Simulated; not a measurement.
# Ge: thermal expansion from first principles

Germanium (Ge), cubic, space group Fd3̄m (No. 227), with a = 5.676 Å. Computed with PBEsol phonons in the quasi-harmonic approximation.

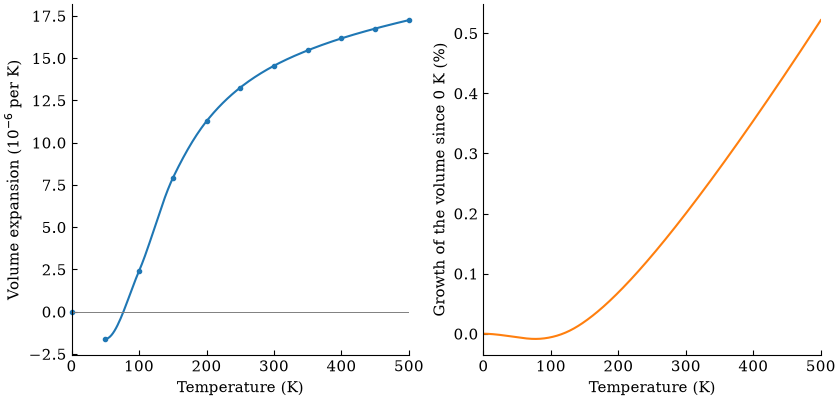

At 300 K the volume grows by 14.6 × 10⁻⁶ per kelvin, which is 4.9 × 10⁻⁶ for a length. Below about 80 K the coefficient is negative: there the crystal contracts as it warms. From 0 to 500 K the volume grows by 0.52 % in all. These are quasi-harmonic values: phonons at several volumes, no other anharmonic effects.

Wall times in the study that this comes from, which may hold more runs than are used here (unnamed code, PBEsol, Ge, 2 atoms), all on 8 threads of Arm Neoverse V1, shared host:

| run | k-mesh | cutoff | q-mesh | wall time |
| --- | --- | --- | --- | --- |
| SCF | 6×6×6 | 420 eV | – | 0.35 s |
| cell relaxation | 14×14×14 | 420 eV | – | 2.9 s |
| cell relaxation | 16×16×16 | 420 eV | – | 2.3 s |
| DFPT phonons and thermal expansion | 16×16×16 | 487.2 eV | 2×2×2 | 5.4 min |
